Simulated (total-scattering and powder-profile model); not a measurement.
# G(r) of NaMgF₃ with X-rays and with neutrons

NaMgF₃, cubic, space group Pm3̄m (No. 221); a = 3.951 Å (computed by DFT). Both functions were computed from this structure, cut at Q = 25 Å⁻¹.

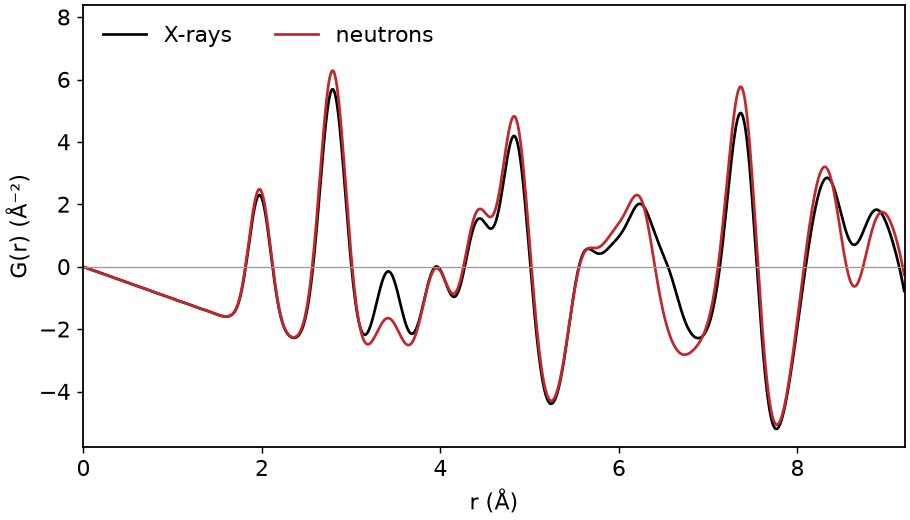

Every pair of atoms contributes at the same distance to both curves, but not with the same weight, since it counts by the product of what both atoms scatter. Na–Na pairs, nearest at 3.95 Å, have a weight of 1.21 with X-rays and 0.49 with neutrons (1 would be a pair of average scatterers). X-rays weigh atoms by their electrons (Mg 12, Na 11 and F 9), neutrons by nuclear scattering lengths (Mg 5.4 fm, Na 3.6 fm and F 5.7 fm). Whether NaMgF₃ takes this structure at room conditions isn't tested here.
